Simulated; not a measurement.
**YSi2: 8 runs along one coordinate**

System: YSi2 (P6/mmm, 3 atoms in the cell).
Method: DFT PBEsol, scalar-relativistic, plane waves, PAW, no spin polarisation.

The 8 runs differ only in the geometry, by a strain of the cell at fixed fractional positions. Against run 4, the strain is εxx = η, εyy = η and εzz = η. The structure derives from an entry of the Crystallography Open Database.

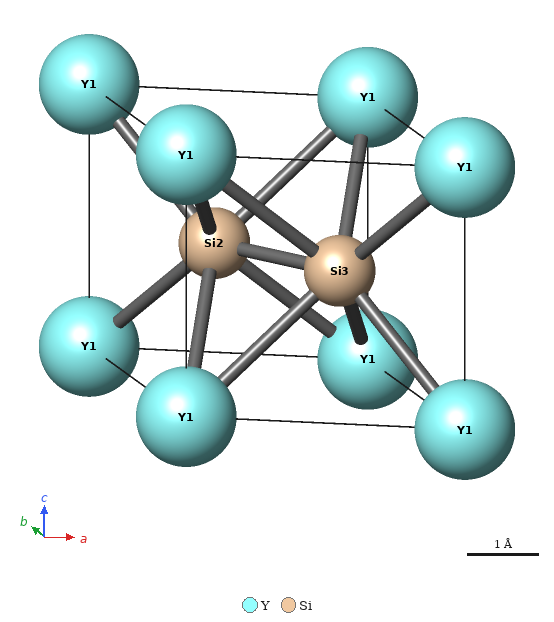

Figure 1. The structure of run 4 (ball-and-stick view of the cell of the calculation, seen slightly off an axis; atoms are numbered from 1 in the order of the input).

## Input of run 4
```yaml
crystal:
  lattice:
    - [4.0117, 0.0, 0.0]
    - [-2.00585, 3.4742341124, 0.0]
    - [0.0, 0.0, 3.8536]
  atoms:
    - { symbol: "Y", position: [0.0, 0.0, 0.0] }
    - { symbol: Si, position: [0.3333333333, 0.6666666667, 0.5] }
    - { symbol: Si, position: [0.6666666667, 0.3333333333, 0.5] }
basis:
  ecutwfc: 420
kpoints:
  mp_grid: { grid: [12, 12, 10] }
hamiltonian:
  xc: pbesol
scf:
  occupations: { method: methfessel_paxton, width: 0.35 }
output:
  forces: true
  stress: true
  eigenvalues: true
```

Command:
```bash
dft run input.yaml --threads 1 --pin off --max-ram 2048MiB --backend cpu --events-out ev --progress --plain --runs-dir out
```

Lattice vectors (Å) and fractional positions of run 4:
```
   4.011700    0.000000    0.000000
  -2.005850    3.474234    0.000000
   0.000000    0.000000    3.853600
Y   0.000000  0.000000  0.000000
Si  0.333333  0.666667  0.500000
Si  0.666667  0.333333  0.500000
```

Run 6 differs from it as follows:
```diff
-    - [4.0117, 0.0, 0.0]
-    - [-2.00585, 3.4742341124, 0.0]
-    - [0.0, 0.0, 3.8536]
+    - [4.1641, 0.0, 0.0]
+    - [-2.08205, 3.6062163839, 0.0]
+    - [0.0, 0.0, 3.9999]
```

## Results, with one run withheld

| run | strain parameter η (%) | free energy per atom, from the lowest run given (meV) | pressure (GPa) |
| --- | --- | --- | --- |
| 1 | −3.7968 | 137.74 | 20.24 |
| 2 | −2.5312 | 70.45 | 13.80 |
| 3 | −1.2664 | 25.61 | 8.36 |
| 4 | 0.0000 | 0.48 | 3.79 |
| 5 | 2.5329 | 0.00 | −3.20 |
| 6 | 3.7985 | ? | ? |
| 7 | 5.0633 | 52.66 | −7.99 |
| 8 | 6.3297 | 95.04 | −9.82 |

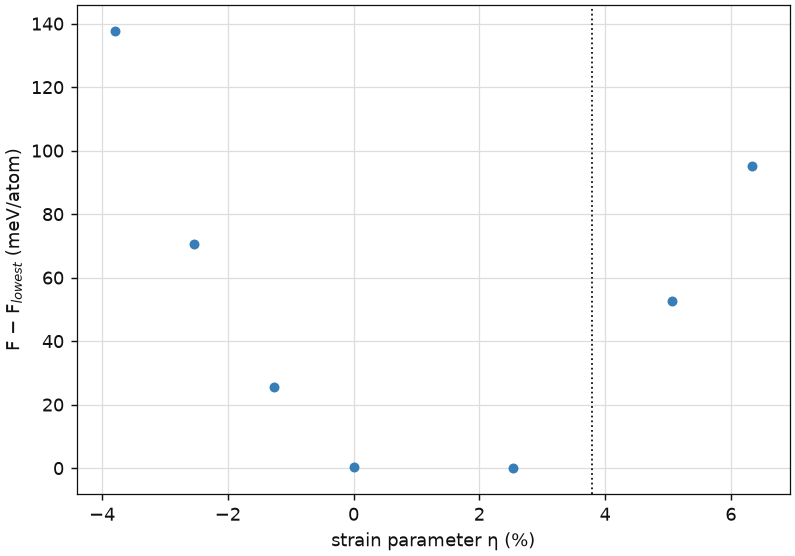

Figure 2. Free energy per atom of the runs given; the dotted line marks run 6.

What should run 6 give?

A cubic polynomial in the coordinate, fitted to the 7 runs given, misses them by at most 0.44 meV per atom. With x = η − 0.9045, it reads F = −7.1438 − 3.4583 x + 5.0167 x² − 0.16875 x³ (meV per atom). At run 6 it gives 20.77 meV per atom, and the run itself gives 20.57. The fit has its minimum at η = 1.2554 %.

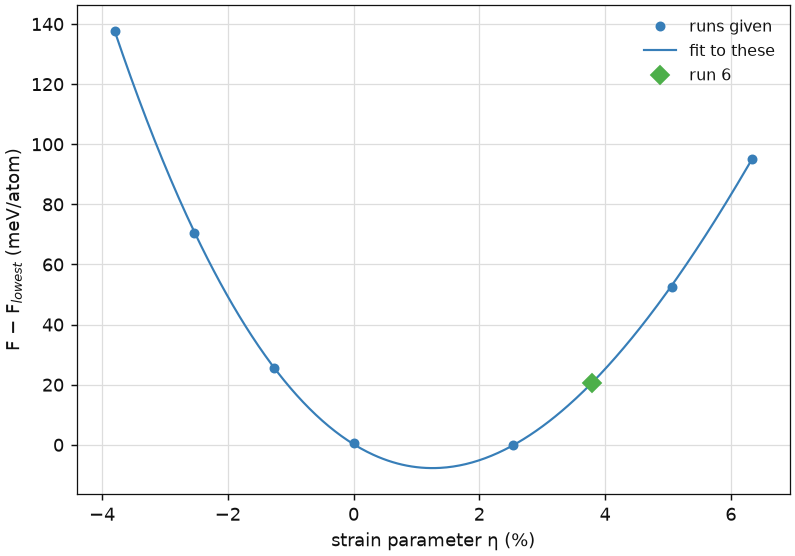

Figure 3. The fit and the withheld run.

## Output, shortened to warnings, some set-up lines, iterations and results (run 6)
```
Basis set: ecut = 420 eV, 1171 PW (Γ), exchange–correlation on 60×60×54 points (8 copies of the dense FFT grid, shifted against one another)
Symmetry: 24 space group operations
k-points: 114 of 1440
Initial density: superposition of atomic densities (neutral atoms: chi_scale 0, normalization atom), corrected by the library's trained network
[...]
SCF iter   1: F=—  HF=-5039.836706 eV  |F-HF|=—  |Δ(HF+E_count)|=         —  Δρ=2.08e-3  dr2=3.61e-3  ethr=1.77e-3  ⟨swp⟩=4.6  Hψ=8584  notcnv=0
SCF iter   2: F=—  HF=-5039.835860 eV  |F-HF|=—  |Δ(HF+E_count)|=   8.46e-4  S|Δr|=    0.00e0  Δρ=1.20e-3  dr2=1.15e-3  ethr=1.90e-5  ⟨swp⟩=1.8  Hψ=3131  notcnv=0
SCF iter   3: F=—  HF=-5039.835664 eV  |F-HF|=—  |Δ(HF+E_count)|=   1.96e-4  S|Δr|=    0.00e0  Δρ=2.08e-4  dr2=5.77e-5  ethr=6.06e-6  ⟨swp⟩=2.3  Hψ=1987  notcnv=0
SCF iter   4: F=—  HF=-5039.835616 eV  |F-HF|=—  |Δ(HF+E_count)|=   4.81e-5  S|Δr|=    0.00e0  Δρ=7.62e-5  dr2=3.95e-6  ethr=3.04e-7  ⟨swp⟩=2.4  Hψ=2206  notcnv=0
SCF iter   5: F=—  HF=-5039.835616 eV  |F-HF|=—  |Δ(HF+E_count)|=   5.00e-7  S|Δr|=    0.00e0  Δρ=2.43e-5  dr2=3.27e-7  ethr=2.08e-8  ⟨swp⟩=2.0  Hψ=2605  notcnv=0
SCF iter   6: F=-5039.835616 eV  HF=-5039.835616 eV  |F-HF|=4.41e-8  |Δ(HF+E_count)|=   1.13e-7  S|Δr|=    0.00e0  Δρ=6.80e-6  dr2=6.05e-8  ethr=5.26e-10  ⟨swp⟩=5.1  Hψ=7533  …
SCF 1 converged in 6 iterations: F = -5039.835616 eV  dr2 = 6.05e-8
SCF converged after 6 iterations
Stability not checked: this state was not tested for a lower state beside it, because cold or Methfessel-Paxton smearing, or corrected tetrahedra, fill the levels in a way that the test cannot read (fill_not_monotonic; see scf.lower_state_search)
Free energy (F): -5039.835616 eV
Harris-Foulkes:  -5039.835616 eV  (|F-HF|=4.41e-8)
Internal energy: -5039.831086 eV  (E = F + TS)
E sigma→0 (E₀):  -5039.834483 eV
Entropy (-TS):   -0.004530 eV (-1.510 meV/atom)
Fermi energy:    10.240781 eV
--- Per-component energies (eV) ---
  E_band       = -79.696685
  E_kinetic    = 386.265264
  E_local      = -626.312713  (includes V_loc(G=0)·N_el)
  E_nonlocal   = 102.409182
  E_hartree    = 205.351070
  E_xc         = -282.594751
  E_vxc        = -293.840022  (∫ρ·V_xc dr)
  E_paw        = -3770.744463  (= ΣΔE_a)
  E_vpaw       = -58.922277  (= ΣTr[D̂ρ^β])
  E_aug_tail   = 0.000014  (compensation charges beyond the density's cutoff)
  E_ewald      = -1054.416584
  E_core_change = 0.211894  (= ΣΔE_core)
  E_smearing   = -0.004530  (= −TS)
  E_closure    = 0.000000  (closes the sum)
  Σ components = -5039.835616   (vs F -5039.835616, Δ=0.00e0)
--- Forces (eV/Å), atoms counted from 1 ---
  atom   1  Y     -0.00000000     0.00000000     0.00000000
  atom   2  Si     0.00000000     0.00000000     0.00000000
  atom   3  Si     0.00000000    -0.00000000     0.00000000
  max |Σ_I F_I| component: 3.70e-17 eV/Å
--- Stress (GPa, compression-positive) ---
       -6.030001       0.000000      -0.000000
        0.000000      -6.030001      -0.000000
       -0.000000      -0.000000      -5.394959
  P = ⅓ Tr σ = -5.8183 GPa (-58.183 kbar)
```

Run times: 8 timed runs behind this (PBEsol single point; inputs of 3 atoms) took 3.4 to 4.5 s of wall time each (median 3.9 s), on one thread of Arm Neoverse V2. The hosts were shared with other jobs. The program was a development build.
